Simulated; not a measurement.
# Ta2O5 (Pmmm): the dielectric response by several routes

How strongly does Ta2O5 (Pmmm) screen? Routes: perturbation theory, a sum over states and the RPA step of G0W0.

Calculated with an electronic-structure code; linear response on PBE, plane waves, PAW.

## 1. Set-up

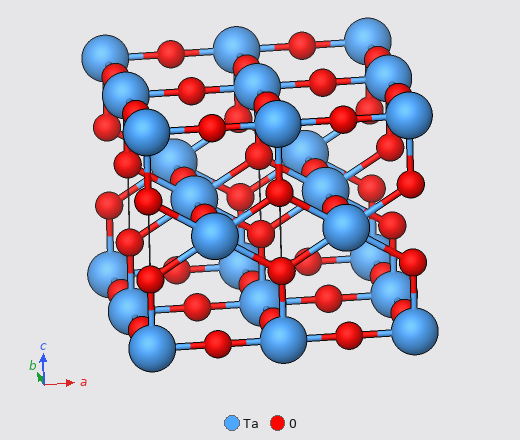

Start, viewed slightly off an axis; tantalum blue, oxygen red. 2×2×1 cells are drawn. Some periodic images of atoms are drawn too.

The cell and positions come from the Crystallography Open Database and are kept as given unless a step says otherwise. Spin-orbit coupling is left out unless a step names it. The default PAW set here is soft_2. Its files were made with PBE.

## 2. Response to a homogeneous field

The response to a uniform field gives ε∞, a yardstick for the screening that GW builds on its mesh.

This step: dielectric response by perturbation theory, PBE, plane waves, PAW.

Contents of input.yaml:

```yaml
crystal:
  lattice:
    - [3.677, 0.0, 0.0]
    - [0.0, 3.897, 0.0]
    - [0.0, 0.0, 6.217]
  atoms:
    - { symbol: Ta, position: [0.5, 0.0, 0.5] }
    - { symbol: Ta, position: [0.0, 0.0, 0.0] }
    - { symbol: O, position: [0.0, 0.0, 0.319] }
    - { symbol: O, position: [0.0, 0.0, 0.681] }
    - { symbol: O, position: [0.5, 0.5, 0.5] }
    - { symbol: O, position: [0.5, 0.0, 0.0] }
    - { symbol: O, position: [0.0, 0.5, 0.0] }
kpoints:
  mp_grid: { grid: [6, 6, 4] }
hamiltonian:
  xc: pbe
scf:
  occupations: { method: fixed }
dielectric: {}
```

Run with:

```
> dft run input.yaml --threads 3 --pin off --max-ram 64512MiB --backend cuda --events-out ev --progress --plain --runs-dir out --devices 1 --max-vram 24GiB  # rebuilt from the run's record
```

Numbers of over 12 decimals in the logs are rounded to 6 here.

The program printed:

```text
GPUs: using 1 of 1 available (devices: 1).
Engine: dft, x86_64-unknown-linux-gnu
Pseudopotentials: kind: paw
Pseudopotential: Ta, paw, valence charge 13, recommended cutoff 420 eV (normal), Ta.paw
Pseudopotential: O, paw, valence charge 6, recommended cutoff 420 eV (normal), O.paw
Functional definition: PBE
  parameter kappa = 0.804
  parameter beta = 0.066725
  exchange = pbe_x(kappa = kappa, mu = beta*pi^2/3)
  correlation = pbe_c(beta = beta)
device memory: the entry about to start is reckoned to put 3.1 GiB on a device that reports 70.6 GiB free (of which the cap on the GPU budget leaves the run 24.0 GiB)
GPU FFT provider: cuFFT
GPU libraries: cuBLAS 13.8.2, cuFFT 12.4.0, cuSOLVER 12.3.4
Crystal: 7 atoms, lattice volume = 89.085 Å³
Basis set: ecut = 420 eV, 1749 PW (Γ), exchange–correlation on 50×54×90 points (8 copies of the dense FFT grid, shifted against one another)
Bands: 35, of which v1, the nominal top of the filled ones, is band 28 counted from 1 (27 counted from 0)
Symmetry: 8 space group operations
k-points: 76 of 144 (irreducible under 1 space group operation, time reversal used)
Non-local potential: Ta, projectors of the file, l = 0: 3, l = 1: 2, l = 2: 2, l = 3: 1
Non-local potential: O, projectors of the file, l = 0: 2, l = 1: 2, l = 2: 1
PAW form: soft (Blöchl's): semilocal exchange-correlation on the pseudo side does not see the compensation charge
PAW one-centre angular grid: Ta, 590 points (default); XC on 64 Gauss nodes
PAW one-centre angular grid: O, 110 points (default); XC on 64 Gauss nodes
Initial density: superposition of atomic densities (neutral atoms: chi_scale 0, normalization atom), corrected by the library's trained network
Initial wavefunctions: pseudopotential atomic-orbital guess
GPU buffer pool allocated for 30375 grid points (all kernels)
GPU transforms: local potential and band sums: pruned to the plane-wave sphere, on 25×27×45
Functional: x = pbe(κ = 0.804, μ = 0.219515), c = pbe(β = 0.066725)
SCF iter   1: F=—  HF=-22706.747694 eV  |F-HF|=—  |Δ(HF+E_count)|=         —  Δρ=8.15e-3  dr2=7.18e-2  ethr=1.77e-3  ⟨swp⟩=4.8  Hψ=10141  notcnv=0  defer=345
preconditioner: auto → Resta (q_TF=auto, 2.525 Å⁻¹)  ε∞=6.2  [insulator: Δε(μ)=0.537 eV  Ē_g=10.898 eV  n_scr=20 (ndim 8)  ℏωp=24.9 eV  f_vac=0.093  ε∞_Penn≈6.2]
SCF iter   2: F=—  HF=-22706.735117 eV  |F-HF|=—  |Δ(HF+E_count)|=   1.26e-2  Δρ=4.06e-3  dr2=1.29e-2  ethr=1.28e-4  ⟨swp⟩=2.2  Hψ=4280  notcnv=0  defer=378
SCF iter   3: F=—  HF=-22706.733617 eV  |F-HF|=—  |Δ(HF+E_count)|=   1.50e-3  Δρ=2.01e-3  dr2=4.56e-3  ethr=2.31e-5  ⟨swp⟩=2.0  Hψ=3757  notcnv=0  defer=380
SCF iter   4: F=—  HF=-22706.733098 eV  |F-HF|=—  |Δ(HF+E_count)|=   5.19e-4  Δρ=4.54e-4  dr2=2.23e-4  ethr=8.14e-6  ⟨swp⟩=2.8  Hψ=3794  notcnv=0  defer=380
SCF iter   5: F=—  HF=-22706.733128 eV  |F-HF|=—  |Δ(HF+E_count)|=   3.01e-5  Δρ=4.09e-4  dr2=1.25e-4  ethr=3.99e-7  ⟨swp⟩=2.0  Hψ=4538  notcnv=0  defer=315
SCF iter   6: F=—  HF=-22706.733132 eV  |F-HF|=—  |Δ(HF+E_count)|=   3.87e-6  Δρ=9.34e-5  dr2=6.97e-6  ethr=2.24e-7  ⟨swp⟩=2.0  Hψ=3900  notcnv=0  defer=161
SCF iter   7: F=—  HF=-22706.733276 eV  |F-HF|=—  |Δ(HF+E_count)|=   1.44e-4  Δρ=6.34e-5  dr2=3.03e-6  ethr=1.24e-8  ⟨swp⟩=2.0  Hψ=4088  notcnv=0  defer=161
SCF iter   8: F=—  HF=-22706.733276 eV  |F-HF|=—  |Δ(HF+E_count)|=   2.24e-7  Δρ=1.46e-5  dr2=1.61e-7  ethr=5.42e-9  ⟨swp⟩=2.0  Hψ=3874  notcnv=0  defer=161
SCF iter   9: F=—  HF=-22706.733276 eV  |F-HF|=—  |Δ(HF+E_count)|=   1.83e-7  Δρ=3.57e-6  dr2=1.36e-8  ethr=2.88e-10  ⟨swp⟩=2.0  Hψ=3819  notcnv=0  defer=161
SCF iter  10: F=—  HF=-22706.733276 eV  |F-HF|=—  |Δ(HF+E_count)|=   2.23e-8  Δρ=1.11e-6  dr2=1.13e-9  ethr=2.42e-11  ⟨swp⟩=2.0  Hψ=3825  notcnv=0  defer=161
SCF iter  11: F=—  HF=-22706.733276 eV  |F-HF|=—  |Δ(HF+E_count)|=   1.42e-9  Δρ=1.37e-6  dr2=1.40e-9  ethr=2.02e-12  ⟨swp⟩=2.3  Hψ=4005  notcnv=0  defer=161
SCF iter  12: F=-22706.733276 eV  HF=-22706.733276 eV  |F-HF|=1.46e-11  |Δ(HF+E_count)|=  2.18e-10  Δρ=1.88e-7  dr2=3.33e-11  ethr=1.00e-12  ⟨swp⟩=7.7  Hψ=9126  notcnv=0
SCF 1 converged in 12 iterations: F = -22706.733276 eV  dr2 = 3.33e-11
  greatest PAW one-centre occupation: 0.999 electrons in one spin orbital (limit 2), on the Ta atom at site 1 (counted from 0), in its partial waves of l = 0
the response reads at least the filled bands of the reference SCF and the lowest empty band at each k-point, and that SCF's band table does not vouch for those bands. The notice of the band table in this run's record says why
device memory: the entry about to start is reckoned to put 0.4 GiB on a device that reports 70.5 GiB free (of which the cap on the GPU budget leaves the run 23.9 GiB)
NSCF: frozen V_eff on 1 k-points
device memory: the entry about to start is reckoned to put 0.4 GiB on a device that reports 70.7 GiB free (of which the cap on the GPU budget leaves the run 23.9 GiB)
NSCF: frozen V_eff on 1 k-points
device memory: the entry about to start is reckoned to put 0.4 GiB on a device that reports 70.7 GiB free (of which the cap on the GPU budget leaves the run 23.9 GiB)
NSCF: frozen V_eff on 1 k-points
device memory: the entry about to start is reckoned to put 0.4 GiB on a device that reports 70.7 GiB free (of which the cap on the GPU budget leaves the run 23.9 GiB)
NSCF: frozen V_eff on 1 k-points
device memory: the entry about to start is reckoned to put 0.4 GiB on a device that reports 70.7 GiB free (of which the cap on the GPU budget leaves the run 23.9 GiB)
NSCF: frozen V_eff on 1 k-points
device memory: the entry about to start is reckoned to put 0.4 GiB on a device that reports 70.7 GiB free (of which the cap on the GPU budget leaves the run 23.9 GiB)
NSCF: frozen V_eff on 1 k-points
device memory: the entry about to start is reckoned to put 0.4 GiB on a device that reports 70.7 GiB free (of which the cap on the GPU budget leaves the run 23.9 GiB)
NSCF: frozen V_eff on 1 k-points
device memory: the entry about to start is reckoned to put 0.4 GiB on a device that reports 70.7 GiB free (of which the cap on the GPU budget leaves the run 23.9 GiB)
NSCF: frozen V_eff on 1 k-points
device memory: the entry about to start is reckoned to put 0.4 GiB on a device that reports 70.7 GiB free (of which the cap on the GPU budget leaves the run 23.9 GiB)
NSCF: frozen V_eff on 1 k-points
device memory: the entry about to start is reckoned to put 0.4 GiB on a device that reports 70.7 GiB free (of which the cap on the GPU budget leaves the run 23.9 GiB)
NSCF: frozen V_eff on 1 k-points
[...]
NSCF: frozen V_eff on 1 k-points
device memory: the entry about to start is reckoned to put 0.4 GiB on a device that reports 70.7 GiB free (of which the cap on the GPU budget leaves the run 23.9 GiB)
NSCF: frozen V_eff on 1 k-points
device memory: the entry about to start is reckoned to put 0.4 GiB on a device that reports 70.7 GiB free (of which the cap on the GPU budget leaves the run 23.9 GiB)
NSCF: frozen V_eff on 1 k-points
device memory: the entry about to start is reckoned to put 0.4 GiB on a device that reports 70.7 GiB free (of which the cap on the GPU budget leaves the run 23.9 GiB)
NSCF: frozen V_eff on 1 k-points
device memory: the entry about to start is reckoned to put 0.4 GiB on a device that reports 70.6 GiB free (of which the cap on the GPU budget leaves the run 23.9 GiB)
NSCF: frozen V_eff on 1 k-points
device memory: the entry about to start is reckoned to put 0.4 GiB on a device that reports 70.6 GiB free (of which the cap on the GPU budget leaves the run 23.9 GiB)
NSCF: frozen V_eff on 1 k-points
device memory: the entry about to start is reckoned to put 0.4 GiB on a device that reports 70.6 GiB free (of which the cap on the GPU budget leaves the run 23.9 GiB)
NSCF: frozen V_eff on 1 k-points
device memory: the entry about to start is reckoned to put 0.4 GiB on a device that reports 70.6 GiB free (of which the cap on the GPU budget leaves the run 23.9 GiB)
NSCF: frozen V_eff on 1 k-points
device memory: the entry about to start is reckoned to put 0.4 GiB on a device that reports 70.6 GiB free (of which the cap on the GPU budget leaves the run 23.9 GiB)
NSCF: frozen V_eff on 1 k-points
device memory: the entry about to start is reckoned to put 0.4 GiB on a device that reports 70.6 GiB free (of which the cap on the GPU budget leaves the run 23.9 GiB)
NSCF: frozen V_eff on 1 k-points
device memory: the entry about to start is reckoned to put 0.4 GiB on a device that reports 70.6 GiB free (of which the cap on the GPU budget leaves the run 23.9 GiB)
NSCF: frozen V_eff on 1 k-points
device memory: the entry about to start is reckoned to put 0.1 GiB (of the 0.1 GiB reckoned in all, the device holds 0.1 GiB already) on a device that reports 70.6 GiB free (of which the cap on the GPU budget leaves the run 23.9 GiB)
device memory: the entry about to start is reckoned to put 1.6 GiB (of the 1.7 GiB reckoned in all, the device holds 0.1 GiB already) on a device that reports 70.6 GiB free (of which the cap on the GPU budget leaves the run 23.9 GiB)
DFPT response loops at Γ: preconditioner auto → Resta (q_TF=auto, 2.525 Å⁻¹)  ε∞=16.9 (no band partly filled); β = 1.00, the filter's whole step (`scf.mixing.beta` (0.50) is not read by the response loops at its default; to damp them type it under 1.00, their step now; it binds the ground state too); Broyden in place of MSR1
── the response to a field inside a basis, on 10×10×6 k-points: an SCF that follows is theirs, and a resumed run solves both again ──
device memory: the entry about to start is reckoned to put 0.4 GiB on a device that reports 62.0 GiB free (of which the cap on the GPU budget leaves the run 23.9 GiB)
GPU FFT provider: cuFFT
GPU libraries: cuBLAS 13.8.2, cuFFT 12.4.0, cuSOLVER 12.3.4
Bands: 29, of which v1, the nominal top of the filled ones, is band 28 counted from 1 (27 counted from 0)
k-points: 75 of 600
Initial density: handed on by an earlier stage of this run
Initial wavefunctions: pseudopotential atomic-orbital guess (no wavefunctions were taken with the density)
GPU buffer pool allocated for 30375 grid points (all kernels)
GPU transforms: band sums: pruned to the plane-wave sphere, on 25×27×45
Eigensolver: Dense (75 Hₖ)
SCF iter   1: F=—  HF=-22706.707607 eV  |F-HF|=—  |Δ(HF+E_count)|=         —  Δρ=4.06e-4  dr2=3.42e-5  ethr=1.00e-1
preconditioner: auto → Resta (q_TF=auto, 2.525 Å⁻¹)  ε∞=10.3  [insulator: Δε(μ)=0.380 eV  Ē_g=8.171 eV  n_scr=20 (ndim 8)  ℏωp=24.9 eV  f_vac=0.094  ε∞_Penn≈10.3]
SCF iter   2: F=—  HF=-22706.707617 eV  |F-HF|=—  |Δ(HF+E_count)|=   9.80e-6  Δρ=1.97e-4  dr2=1.14e-5  ethr=6.10e-8
SCF iter   3: F=—  HF=-22706.707622 eV  |F-HF|=—  |Δ(HF+E_count)|=   5.68e-6  Δρ=7.00e-5  dr2=2.11e-6  ethr=2.04e-8
SCF iter   4: F=-22706.707622 eV  HF=-22706.707622 eV  |F-HF|=3.74e-8  |Δ(HF+E_count)|=   1.11e-7  Δρ=1.05e-5  dr2=9.46e-8  ethr=3.77e-9
SCF 1 converged in 4 iterations: F = -22706.707622 eV  dr2 = 9.46e-8
device memory: the entry about to start is reckoned to put 0.1 GiB (of the 0.2 GiB reckoned in all, the device holds 0.1 GiB already) on a device that reports 61.3 GiB free (of which the cap on the GPU budget leaves the run 23.8 GiB)
device memory: the entry about to start is reckoned to put 2.1 GiB on a device that reports 59.0 GiB free (of which the cap on the GPU budget leaves the run 23.8 GiB)
DFPT response loops at Γ: preconditioner auto → Resta (q_TF=auto, 2.525 Å⁻¹)  ε∞=12.5 (no band partly filled); β = 1.00, the filter's whole step (`scf.mixing.beta` (0.50) is not read by the response loops at its default; to damp them type it under 1.00, their step now; it binds the ground state too); Broyden in place of MSR1
SCF converged after 12 iterations
Free energy (F): -22706.733276 eV
Harris-Foulkes:  -22706.733276 eV  (|F-HF|=1.46e-11)
Internal energy: -22706.733276 eV  (E = F + TS)
E sigma→0 (E₀):  -22706.733276 eV
Fermi energy:    9.258087 eV
--- Per-component energies (eV) ---
  E_band       = -474.433375
  E_kinetic    = 1603.653912
  E_local      = -3739.101408  (includes V_loc(G=0)·N_el)
  E_nonlocal   = 268.528606
  E_hartree    = 1336.605292
  E_xc         = -803.217929
  E_vxc        = -875.118816  (∫ρ·V_xc dr)
  E_paw        = -17584.744993  (= ΣΔE_a)
  E_vpaw       = -405.618928  (= ΣTr[D̂ρ^β])
  E_aug_tail   = 0.012633  (compensation charges beyond the density's cutoff)
  E_ewald      = -3788.469389
  E_smearing   = -0.000000  (= −TS)
  E_closure    = 0.000000  (closes the sum)
  Σ components = -22706.733276   (vs F -22706.733276, Δ=0.00e0)
--- Band table (eV; the first three rows and the last of 76) ---
  k-point 0: bands = [... 24 lower, 7.6715, 8.3482, 8.4291, 8.6192, 9.6113, 10.0306, 10.3873, 11.4702, ... 3 higher]
  k-point 1: bands = [... 24 lower, 7.2581, 8.0912, 8.4157, 8.6173, 10.0386, 10.0566, 10.5242, 11.6622, ... 3 higher]
  k-point 2: bands = [... 24 lower, 7.2123, 7.9964, 8.4035, 8.6151, 10.0466, 10.5005, 10.6796, 11.6486, ... 3 higher]
  k-point 75: bands = [... 24 lower, 6.0372, 6.6882, 8.3336, 9.2581, 10.1694, 12.4111, 12.5829, 13.3954, ... 3 higher]
--- Dielectric response (ions clamped): 3 representative field directions + reference, inside a basis on a mesh of 600 k-points (Σ response iterations 18) ---
  ε∞ (high-frequency dielectric tensor):
        6.829065     0.000000     0.000000
        0.000000     8.069426    -0.000000
        0.000000    -0.000000     5.610616
  Born effective charges Z* (e; rows j = field, columns β = displacement):
    site 0:
         9.27540    0.00000   -0.00000
         0.00000   10.76306    0.00000
        -0.00000   -0.00000    6.25569
    site 1:
         8.95496    0.00000    0.00000
         0.00000    9.72612   -0.00000
         0.00000   -0.00000    6.87819
    site 2:
        -4.20575    0.00000   -0.00000
         0.00000   -1.43165    0.00000
        -0.00000    0.00000   -4.34039
    site 3:
        -4.20575    0.00000   -0.00000
         0.00000   -1.43165    0.00000
        -0.00000    0.00000   -4.34039
    site 4:
        -1.33900    0.00000    0.00000
        -0.00000   -8.75352   -0.00000
         0.00000   -0.00000   -1.07488
    site 5:
        -7.06410   -0.00000   -0.00000
        -0.00000   -1.42852   -0.00000
        -0.00000    0.00000   -1.94006
    site 6:
        -1.41576   -0.00000    0.00000
        -0.00000   -7.44383    0.00000
         0.00000    0.00000   -1.43815
  Z* charge neutrality: 6.090e-3 e pre-enforcement
  solved inside a basis spanned on kpoints, on 10×10×6 k-points, its susceptibility summed on 12×10×6: ε∞ is read to err by 2.9e-2, Z* by 3.9e-2 e (field_mesh: kpoints solves on kpoints); Z* is corrected for what the basis lacks
```

It took 23 s on 1 × NVIDIA H100 80GB HBM3 (shared by 3 runs) with 3 threads of AMD EPYC 7R13 (Zen 3), shared host; peak memory 2.2 GiB.

In the SCF lines HF is the Harris–Foulkes energy and dr2 the Hartree energy of the density residual, in eV; the loop may stop once dr2 is under the threshold and the program's other checks hold. Hψ counts applications of the Hamiltonian.

Numbers from this step:

| Quantity | Value |
| --- | --- |
| stated error of ε∞ | 0.029 |

One over ε∞ averages 0.15, under the quarter of exact exchange in PBE0, which by this rule of thumb may open the gap too far.

High-frequency dielectric tensor:

```
6.83 0.00 0.00
0.00 8.07 0.00
0.00 0.00 5.61
```

Born effective charge (e), principal values of the symmetric part by kind of site:

```csv
atom,atoms with these values,low,middle,high,mean
Ta1,1,6.26,9.28,10.76,8.76
Ta2,1,6.88,8.95,9.73,8.52
O3,2,-4.34,-4.21,-1.43,-3.33
O5,1,-8.75,-1.34,-1.07,-3.72
O6,1,-7.06,-1.94,-1.43,-3.48
O7,1,-7.44,-1.44,-1.42,-3.43
```

In full for O3:

```
-4.21  0.00  0.00
 0.00 -1.43  0.00
 0.00  0.00 -4.34
```

(Part 1 of 2 ends here.)

[Paths, hosts, dates, memory and timing lines, banners, echoed tables and standing remarks are left out of the program output.]

[Logs are printed without paths, hosts, clocks, repeated set-up lines and the standing remarks that a program may print on its own settings, such as how far it seeks lower states.]

[Runs of the session that timed out or met a known fault of the program may be left out.]

[Cells called generated may have been cut or substituted from an entry of the Crystallography Open Database or the Materials Project.]

[Hosts, paths, dates, database ids (printed as entryN), source tags and the programs' standing remarks are cut or masked in the printed files.]
